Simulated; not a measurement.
**C₄H₂F₈: a spread of methods and bases**

How do the results and run time of C₄H₂F₈ respond when the settings are drawn wide?

The runs use an electronic-structure code, Gaussian basis; the settings change from run to run.

## Step 1: The molecule

The geometry comes from an earlier relaxation with PBE0-D4 in a triple-zeta def2 set; it is a stationary point, not always the lowest conformer.

SMILES `FC(F)C(F)(C(F)F)C(F)(F)F`, 14 atoms, charge 0, spin multiplicity 1.

Atoms are counted from 1 here; the program's logs count them from 0.

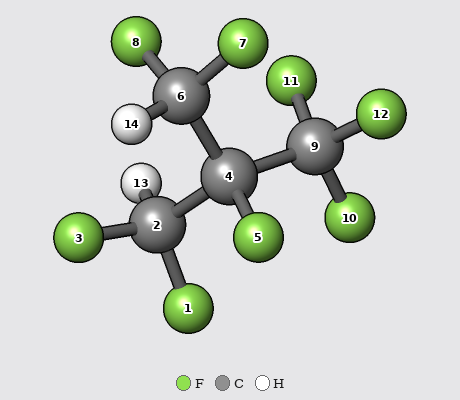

The structure; fluorine green, carbon grey, hydrogen white; atoms are numbered from 1 in the order of the file.

## Step 2: r2SCANh/cc-pVTZ-DK

Set apart from the defaults: charge -1, multiplicity 2.

File in.yaml:

```yaml
crystal:
  periodic: [false, false, false]
  atoms:
    - {symbol: F, position_ang: [-0.864252, -0.199549, 2.250181]}
    - {symbol: C, position_ang: [-1.046415, 0.208825, 0.987242]}
    - {symbol: F, position_ang: [-1.467913, 1.494180, 1.029046]}
    - {symbol: C, position_ang: [0.283503, 0.155321, 0.213107]}
    - {symbol: F, position_ang: [1.260048, 0.734595, 0.966343]}
    - {symbol: C, position_ang: [0.144754, 1.002425, -1.065301]}
    - {symbol: F, position_ang: [1.206279, 0.847861, -1.870858]}
    - {symbol: F, position_ang: [-0.961827, 0.630835, -1.743902]}
    - {symbol: C, position_ang: [0.707786, -1.304856, -0.055678]}
    - {symbol: F, position_ang: [0.727688, -2.006957, 1.073171]}
    - {symbol: F, position_ang: [-0.161449, -1.882954, -0.887083]}
    - {symbol: F, position_ang: [1.916448, -1.364871, -0.590997]}
    - {symbol: H, position_ang: [-1.819036, -0.399847, 0.509914]}
    - {symbol: H, position_ang: [0.061386, 2.055891, -0.786387]}
basis:
  gaussian: {orbitals: cc-pVTZ-DK}
total_charge: -1
magnetization: {spin_polarized: true, initial_magnetization: 1}
hamiltonian: {xc: {name: r2SCANh}}
```

Command:

```console
dft run in.yaml --threads 4 --pin off --events-out ev --progress --plain --max-ram 46080MiB --backend cuda --devices 0, --max-vram 37GiB
```

The program printed:

```text
Functional definition: r2SCANh
  name "r2SCANh"
  cite "Bursch, Neugebauer, Ehlert & Grimme, J. Chem. Phys. 156, 134105 (2022) doi:10.1063/5.0086040"
  cite "Furness, Kaplan, Ning, Perdew & Sun, J. Phys. Chem. Lett. 11, 8208 (2020) doi:10.1021/acs.jpclett.0c02405"
  cite "Furness, Kaplan, Ning, Perdew & Sun, J. Phys. Chem. Lett. 11, 9248 (2020) doi:10.1021/acs.jpclett.0c03077"
  parent r2scan
  parameter a = 0.1
  parameter k0 = 0.174
  parameter k1 = 0.065
  parameter a1 = 4.9479
  exchange = (1 - a)*r2scan_x(k0 = k0, k1 = k1, a1 = a1) + a*exact_x
  correlation = r2scan_c
1948 factors; their error is unknown
mean field evaluation 1: about -25928.5635 eV, gradient 2.9e1 eV
mean field evaluation 2: about -25927.1913 eV, gradient 3.6e1 eV
mean field evaluation 4: about -25931.1526 eV, gradient 2.2e0 eV
mean field evaluation 8: about -25931.1852 eV, gradient 1.8e-1 eV
mean field evaluation 16: about -25931.1117 eV, gradient 3.8e-3 eV
mean field evaluation 32: about -25930.6156 eV, gradient 3.8e0 eV
mean field -25931.11169432 eV, -952.9507780276 hartree, gradient 3.5e-5 eV, S^2 0.753058; 6 other end points of the search recorded, 0 dependent functions left out
reference -25931.11170395 eV, -952.9507783812 hartree; 50, 49 occupied and 338, 339 virtual orbitals, 1948 factors
Total energy: -25931.11170395 eV, -952.9507783812 hartree
Relativity: scalar
```

Wall time 12 s (1 × H100 (card shared with other runs) with 4 threads of AMD EPYC 7R13, shared host); peak host memory 1.1 GiB.

⟨S²⟩ 0.753.

## Step 3: BLYP/def2-mTZVP

This run has coordinates scaled by 1.12, a grid of angular degree 23.

File in.yaml:

```yaml
crystal:
  periodic: [false, false, false]
  atoms:
    - {symbol: F, position_ang: [-0.967963, -0.223495, 2.520202]}
    - {symbol: C, position_ang: [-1.171985, 0.233884, 1.105711]}
    - {symbol: F, position_ang: [-1.644063, 1.673482, 1.152531]}
    - {symbol: C, position_ang: [0.317523, 0.173959, 0.238679]}
    - {symbol: F, position_ang: [1.411254, 0.822747, 1.082304]}
    - {symbol: C, position_ang: [0.162125, 1.122716, -1.193137]}
    - {symbol: F, position_ang: [1.351033, 0.949604, -2.095361]}
    - {symbol: F, position_ang: [-1.077246, 0.706536, -1.953170]}
    - {symbol: C, position_ang: [0.792721, -1.461439, -0.062359]}
    - {symbol: F, position_ang: [0.815011, -2.247792, 1.201952]}
    - {symbol: F, position_ang: [-0.180822, -2.108908, -0.993533]}
    - {symbol: F, position_ang: [2.146422, -1.528656, -0.661917]}
    - {symbol: H, position_ang: [-2.037320, -0.447829, 0.571104]}
    - {symbol: H, position_ang: [0.068752, 2.302598, -0.880753]}
basis:
  gaussian: {orbitals: def2-mTZVP, final_grid: {core_spheres: 8, valence_spheres: 7, degree: 23}}
hamiltonian: {xc: {name: BLYP}}
```

Command:

```console
dft run in.yaml --threads 4 --pin off --events-out ev --progress --plain --max-ram 46080MiB --backend cpu
```

The program printed:

```text
Functional definition: BLYP
  name "BLYP"
  cite "Becke, Phys. Rev. A 38, 3098 (1988) doi:10.1103/PhysRevA.38.3098"
  cite "Lee, Yang & Parr, Phys. Rev. B 37, 785 (1988) doi:10.1103/PhysRevB.37.785"
  parameter beta = 0.0042
  parameter a = 0.04918
  parameter b = 0.132
  parameter c = 0.2533
  parameter d = 0.349
  exchange = b88_x(beta = beta)
  correlation = lyp_c(a = a, b = b, c = c, d = d)
1968 factors; their error is unknown
mean field evaluation 1: about -25913.4198 eV, gradient 6.6e1 eV
mean field evaluation 2: about -25888.3477 eV, gradient 1.5e2 eV
mean field evaluation 4: about -25919.0425 eV, gradient 7.3e0 eV
mean field evaluation 8: about -25919.1449 eV, gradient 1.1e-1 eV
mean field evaluation 16: about -25919.0876 eV, gradient 1.6e-3 eV
mean field -25919.08763305 eV, -952.5089019259 hartree, gradient 6.9e-5 eV, S^2 0.000000; 0 other end points of the search recorded, 0 dependent functions left out
reference -25919.08794873 eV, -952.5089135269 hartree; 49, 49 occupied and 185, 185 virtual orbitals, 1968 factors
Total energy: -25919.08794873 eV, -952.5089135269 hartree
```

It took 2.3 s on 4 threads of AMD EPYC 7R13, shared host; peak memory 0.41 GiB.

## Step 4: SPW92/STO-3G

This run has relativity set to none, the search for lower states set to full.

File in.yaml:

```yaml
crystal:
  periodic: [false, false, false]
  atoms:
    - {symbol: F, position_ang: [-0.864252, -0.199549, 2.250181]}
    - {symbol: C, position_ang: [-1.046415, 0.208825, 0.987242]}
    - {symbol: F, position_ang: [-1.467913, 1.494180, 1.029046]}
    - {symbol: C, position_ang: [0.283503, 0.155321, 0.213107]}
    - {symbol: F, position_ang: [1.260048, 0.734595, 0.966343]}
    - {symbol: C, position_ang: [0.144754, 1.002425, -1.065301]}
    - {symbol: F, position_ang: [1.206279, 0.847861, -1.870858]}
    - {symbol: F, position_ang: [-0.961827, 0.630835, -1.743902]}
    - {symbol: C, position_ang: [0.707786, -1.304856, -0.055678]}
    - {symbol: F, position_ang: [0.727688, -2.006957, 1.073171]}
    - {symbol: F, position_ang: [-0.161449, -1.882954, -0.887083]}
    - {symbol: F, position_ang: [1.916448, -1.364871, -0.590997]}
    - {symbol: H, position_ang: [-1.819036, -0.399847, 0.509914]}
    - {symbol: H, position_ang: [0.061386, 2.055891, -0.786387]}
basis:
  gaussian: {orbitals: STO-3G}
hamiltonian: {xc: {name: SPW92}, pseudopotentials: {relativity: none}}
scf: {lower_state_search: full}
output: {forces: true}
```

The command is unchanged.

The program printed, cut to the lines that bear on the results:

```text
Functional definition: SPW92
  name "SPW92"
  cite "Dirac, Proc. Camb. Phil. Soc. 26, 376 (1930) doi:10.1017/S0305004100016108"
  cite "Slater, Phys. Rev. 81, 385 (1951) doi:10.1103/PhysRev.81.385"
  cite "Perdew & Wang, Phys. Rev. B 45, 13244 (1992) doi:10.1103/PhysRevB.45.13244"
[...]
933 factors; integrals over basis functions are off by at most 3.6e-5 eV
[...]
mean field -25366.92853515 eV, -932.2174293450 hartree, gradient 4.6e-5 eV, S^2 0.000000; 0 other end points of the search recorded, 0 dependent functions left out
[...]
reference -25366.92854870 eV, -932.2174298431 hartree; 49, 49 occupied and 13, 13 virtual orbitals, 933 factors
Total energy: -25366.92854870 eV, -932.2174298431 hartree
Atom 0 at    -0.864252    -0.199549     2.250181 Å, force     0.604776    -1.263648     2.903255 eV/Å
[...]
Atom 4 at     1.260048     0.734595     0.966343 Å, force     1.627857     0.950005     1.474881 eV/Å
Atom 5 at     0.144754     1.002425    -1.065301 Å, force    -0.563046     0.044917    -0.399900 eV/Å
Atom 6 at     1.206279     0.847861    -1.870858 Å, force     2.601677    -0.376728    -1.620406 eV/Å
Atom 7 at    -0.961827     0.630835    -1.743902 Å, force    -2.411115    -0.712077    -1.313019 eV/Å
Atom 8 at     0.707786    -1.304856    -0.055678 Å, force    -0.951948     0.670349    -0.261668 eV/Å
Atom 9 at     0.727688    -2.006957     1.073171 Å, force    -0.047998    -1.852542     3.707284 eV/Å
Atom 10 at    -0.161449    -1.882954    -0.887083 Å, force    -2.663674    -1.551691    -2.518653 eV/Å
Atom 11 at     1.916448    -1.364871    -0.590997 Å, force     3.989174     0.179166    -1.791759 eV/Å
Atom 12 at    -1.819036    -0.399847     0.509914 Å, force    -1.060833    -1.233109    -1.153833 eV/Å
Atom 13 at     0.061386     2.055891    -0.786387 Å, force    -0.154978     1.756470     0.922850 eV/Å
Dipole moment:    -0.091688     0.032400    -0.030550 e Å
```

Wall time 1.6 s (4 threads of AMD EPYC 7R13, shared host).

Largest force 4.377 eV/Å, dipole 0.49 D.

## Step 5: r2SCAN50/aug-cc-pVDZ

This run has D4 dispersion, relativity set to scalar.

in.yaml: that of step 4 with these lines changed.

```diff
@@ -18,5 +18,3 @@
 basis:
-  gaussian: {orbitals: STO-3G}
-hamiltonian: {xc: {name: SPW92}, pseudopotentials: {relativity: none}}
-scf: {lower_state_search: full}
-output: {forces: true}
+  gaussian: {orbitals: aug-cc-pVDZ}
+hamiltonian: {xc: {name: r2SCAN50}, dispersion: d4, pseudopotentials: {relativity: scalar}}
```

Command:

```console
dft run in.yaml --threads 4 --pin off --events-out ev --progress --plain --max-ram 46080MiB --backend cuda --devices 0, --max-vram 37GiB
```

The program printed, cut to the lines that bear on the results:

```text
Functional definition: r2SCAN50
  name "r2SCAN50"
  cite "Bursch, Neugebauer, Ehlert & Grimme, J. Chem. Phys. 156, 134105 (2022) doi:10.1063/5.0086040"
  cite "Furness, Kaplan, Ning, Perdew & Sun, J. Phys. Chem. Lett. 11, 8208 (2020) doi:10.1021/acs.jpclett.0c02405"
  cite "Furness, Kaplan, Ning, Perdew & Sun, J. Phys. Chem. Lett. 11, 9248 (2020) doi:10.1021/acs.jpclett.0c03077"
  parent r2scan
[...]
2696 factors; their error is unknown
[...]
mean field -25920.35373629 eV, -952.5554303619 hartree, gradient 1.4e-5 eV, S^2 0.000000; 0 other end points of the search recorded, 0 dependent functions left out
reference -25920.35375153 eV, -952.5554309219 hartree; 49, 49 occupied and 245, 245 virtual orbitals, 2696 factors
Total energy: -25920.47569959 eV, -952.5599124304 hartree
Relativity: scalar
```

Wall time 3.5 s (1 × H100 (card shared with other runs) with 4 threads of AMD EPYC 7R13, shared host); peak host memory 0.95 GiB.

## Step 6: CAM-B3LYP/aug-cc-pVDZ

in.yaml: that of step 5 with these lines changed.

```diff
@@ -19,2 +19,3 @@
   gaussian: {orbitals: aug-cc-pVDZ}
-hamiltonian: {xc: {name: r2SCAN50}, dispersion: d4, pseudopotentials: {relativity: scalar}}
+hamiltonian: {xc: {name: CAM-B3LYP}}
+output: {forces: true}
```

Same command.

The program printed, cut to the lines that bear on the results:

```text
Functional definition: CAM-B3LYP
  name "CAM-B3LYP"
  cite "Yanai, Tew & Handy, Chem. Phys. Lett. 393, 51 (2004) doi:10.1016/j.cplett.2004.06.011"
  cite "Iikura, Tsuneda, Yanai & Hirao, J. Chem. Phys. 115, 3540 (2001) doi:10.1063/1.1383587"
  cite "Becke, Phys. Rev. A 38, 3098 (1988) doi:10.1103/PhysRevA.38.3098"
  cite "Lee, Yang & Parr, Phys. Rev. B 37, 785 (1988) doi:10.1103/PhysRevB.37.785"
  cite "Vosko, Wilk & Nusair, Can. J. Phys. 58, 1200 (1980) doi:10.1139/p80-159"
[...]
  # Exact exchange under (alpha + beta erf(omega r))/r, Becke's under what is left of 1/r.
[...]
2516 factors; their error is unknown
930 factors; integrals over basis functions are off by at most 2.2e-6 eV
[...]
mean field -25911.75621166 eV, -952.2394771593 hartree, gradient 1.5e-5 eV, S^2 0.000000; 0 other end points of the search recorded, 0 dependent functions left out
[...]
Atom 4 at     1.260048     0.734595     0.966343 Å, force     0.302197     0.163001     0.232340 eV/Å
Atom 5 at     0.144754     1.002425    -1.065301 Å, force     0.050214     0.199886     0.522238 eV/Å
Atom 6 at     1.206279     0.847861    -1.870858 Å, force     0.397773    -0.089215    -0.307059 eV/Å
Atom 7 at    -0.961827     0.630835    -1.743902 Å, force    -0.407911    -0.169503    -0.251703 eV/Å
Atom 8 at     0.707786    -1.304856    -0.055678 Å, force    -0.075027     0.484661     0.106495 eV/Å
Atom 9 at     0.727688    -2.006957     1.073171 Å, force    -0.008739    -0.256775     0.423352 eV/Å
Atom 10 at    -0.161449    -1.882954    -0.887083 Å, force    -0.331138    -0.210966    -0.310643 eV/Å
Atom 11 at     1.916448    -1.364871    -0.590997 Å, force     0.450442    -0.015929    -0.208483 eV/Å
Atom 12 at    -1.819036    -0.399847     0.509914 Å, force    -0.106087    -0.072035    -0.040050 eV/Å
Atom 13 at     0.061386     2.055891    -0.786387 Å, force    -0.010847     0.133224     0.010652 eV/Å
Dipole moment:    -0.249088     0.118165    -0.079724 e Å
```

Run time: 3.5 s. Hardware: 1 × H100 (card shared with other runs) with 4 threads of AMD EPYC 7R13, shared host; peak host memory 1 GiB.

Largest force 0.561 eV/Å, dipole 1.38 D.

## Step 7: LC-wPBE/def2-SVP

This run has a point charge of 0.50 e beside it.

in.yaml: that of step 6 with these lines changed.

```diff
@@ -18,4 +18,4 @@
 basis:
-  gaussian: {orbitals: aug-cc-pVDZ}
-hamiltonian: {xc: {name: CAM-B3LYP}}
+  gaussian: {orbitals: def2-SVP, point_charges: [{charge: 0.50, position_ang: [6.252, -0.002, -0.509]}]}
+hamiltonian: {xc: {name: LC-wPBE}}
 output: {forces: true}
```

Command:

```console
dft run in.yaml --threads 4 --pin off --events-out ev --progress --plain --max-ram 46080MiB --backend cpu
```

The program printed, cut to the lines that bear on the results:

```text
Functional definition: LC-wPBE
  name "LC-wPBE"
  cite "Vydrov & Scuseria, J. Chem. Phys. 125, 234109 (2006) doi:10.1063/1.2409292"
  cite "Heyd & Scuseria, J. Chem. Phys. 120, 7274 (2004) doi:10.1063/1.1668634"
  cite "Ernzerhof & Perdew, J. Chem. Phys. 109, 3313 (1998) doi:10.1063/1.476928"
  cite "Perdew, Burke & Ernzerhof, Phys. Rev. Lett. 77, 3865 (1996) doi:10.1103/PhysRevLett.77.3865"
  parent pbe
[...]
1932 factors; their error is unknown
466 factors; integrals over basis functions are off by at most 9.5e-6 eV
[...]
mean field -25881.51880299 eV, -951.1282728864 hartree, gradient 3.6e-5 eV, S^2 0.000000; 0 other end points of the search recorded, 0 dependent functions left out
[...]
reference -25881.51880299 eV, -951.1282728865 hartree; 49, 49 occupied and 129, 129 virtual orbitals, 1932 factors
Total energy: -25881.51880299 eV, -951.1282728865 hartree
[...]
Atom 4 at     1.260048     0.734595     0.966343 Å, force     0.017248    -0.066848    -0.028451 eV/Å
Atom 5 at     0.144754     1.002425    -1.065301 Å, force    -0.186967    -0.319562    -0.193535 eV/Å
Atom 6 at     1.206279     0.847861    -1.870858 Å, force     0.072718    -0.084505     0.080519 eV/Å
Atom 7 at    -0.961827     0.630835    -1.743902 Å, force     0.184753    -0.012531     0.197404 eV/Å
Atom 8 at     0.707786    -1.304856    -0.055678 Å, force    -0.320417    -0.024762     0.072084 eV/Å
Atom 9 at     0.727688    -2.006957     1.073171 Å, force     0.003136     0.121467    -0.049808 eV/Å
Atom 10 at    -0.161449    -1.882954    -0.887083 Å, force     0.097716     0.148428     0.069057 eV/Å
Atom 11 at     1.916448    -1.364871    -0.590997 Å, force     0.174909     0.067729    -0.057207 eV/Å
Atom 12 at    -1.819036    -0.399847     0.509914 Å, force    -0.168988    -0.185313    -0.173987 eV/Å
Atom 13 at     0.061386     2.055891    -0.786387 Å, force    -0.026512     0.270200     0.143621 eV/Å
Dipole moment:    -0.307616     0.111778    -0.060438 e Å
```

It took 2.8 s on 4 threads of AMD EPYC 7R13, shared host; peak memory 0.46 GiB.

Largest force 0.455 eV/Å, dipole 1.60 D.

## Step 8: LC-wPBE/def2-SVP

Set apart from the defaults: coordinates scaled by 0.96, a point charge of 0.50 e beside it, the search for lower states set to full.

File in.yaml:

```yaml
crystal:
  periodic: [false, false, false]
  atoms:
    - {symbol: F, position_ang: [-0.829682, -0.191567, 2.160174]}
    - {symbol: C, position_ang: [-1.004559, 0.200472, 0.947752]}
    - {symbol: F, position_ang: [-1.409197, 1.434413, 0.987884]}
    - {symbol: C, position_ang: [0.272163, 0.149108, 0.204582]}
    - {symbol: F, position_ang: [1.209646, 0.705212, 0.927689]}
    - {symbol: C, position_ang: [0.138964, 0.962328, -1.022689]}
    - {symbol: F, position_ang: [1.158028, 0.813947, -1.796024]}
    - {symbol: F, position_ang: [-0.923354, 0.605602, -1.674146]}
    - {symbol: C, position_ang: [0.679475, -1.252662, -0.053451]}
    - {symbol: F, position_ang: [0.698581, -1.926678, 1.030245]}
    - {symbol: F, position_ang: [-0.154991, -1.807636, -0.851599]}
    - {symbol: F, position_ang: [1.839790, -1.310276, -0.567357]}
    - {symbol: H, position_ang: [-1.746274, -0.383853, 0.489518]}
    - {symbol: H, position_ang: [0.058931, 1.973655, -0.754931]}
basis:
  gaussian: {orbitals: def2-SVP, point_charges: [{charge: 0.50, position_ang: [5.589, -0.476, 0.009]}]}
hamiltonian: {xc: {name: LC-wPBE}}
scf: {lower_state_search: full}
output: {forces: true}
```

The command is unchanged.

The program printed, cut to the lines that bear on the results:

```text
Functional definition: LC-wPBE
  name "LC-wPBE"
  cite "Vydrov & Scuseria, J. Chem. Phys. 125, 234109 (2006) doi:10.1063/1.2409292"
  cite "Heyd & Scuseria, J. Chem. Phys. 120, 7274 (2004) doi:10.1063/1.1668634"
  cite "Ernzerhof & Perdew, J. Chem. Phys. 109, 3313 (1998) doi:10.1063/1.476928"
  cite "Perdew, Burke & Ernzerhof, Phys. Rev. Lett. 77, 3865 (1996) doi:10.1103/PhysRevLett.77.3865"
  parent pbe
[...]
1932 factors; their error is unknown
466 factors; integrals over basis functions are off by at most 8.4e-6 eV
[...]
mean field -25880.58105877 eV, -951.0938114218 hartree, gradient 2.8e-5 eV, S^2 0.000000; 0 other end points of the search recorded, 0 dependent functions left out
[...]
reference -25880.58105877 eV, -951.0938114219 hartree; 49, 49 occupied and 129, 129 virtual orbitals, 1932 factors
Total energy: -25880.58105877 eV, -951.0938114219 hartree
[...]
Atom 4 at     1.209646     0.705212     0.927689 Å, force     2.366942     1.313783     1.827265 eV/Å
Atom 5 at     0.138964     0.962328    -1.022689 Å, force    -0.336351     0.021173     0.586286 eV/Å
Atom 6 at     1.158028     0.813947    -1.796024 Å, force     2.794628    -0.286578    -1.914638 eV/Å
Atom 7 at    -0.923354     0.605602    -1.674146 Å, force    -2.543999    -0.747617    -1.452341 eV/Å
Atom 8 at     0.679475    -1.252662    -0.053451 Å, force    -0.942292     0.993709     0.144441 eV/Å
Atom 9 at     0.698581    -1.926678     1.030245 Å, force     0.109464    -1.782654     3.114152 eV/Å
Atom 10 at    -0.154991    -1.807636    -0.851599 Å, force    -2.230943    -1.398492    -2.177641 eV/Å
Atom 11 at     1.839790    -1.310276    -0.567357 Å, force     3.707963    -0.063192    -1.551332 eV/Å
Atom 12 at    -1.746274    -0.383853     0.489518 Å, force    -1.481229    -1.269033    -1.047785 eV/Å
Atom 13 at     0.058931     1.973655    -0.754931 Å, force    -0.148641     2.097918     0.710468 eV/Å
Dipole moment:    -0.291469     0.101823    -0.060625 e Å
```

It took 2.9 s on 4 threads of AMD EPYC 7R13, shared host; peak memory 0.46 GiB.

Largest force 4.020 eV/Å, dipole 1.51 D.

[end of part 1 of 2]
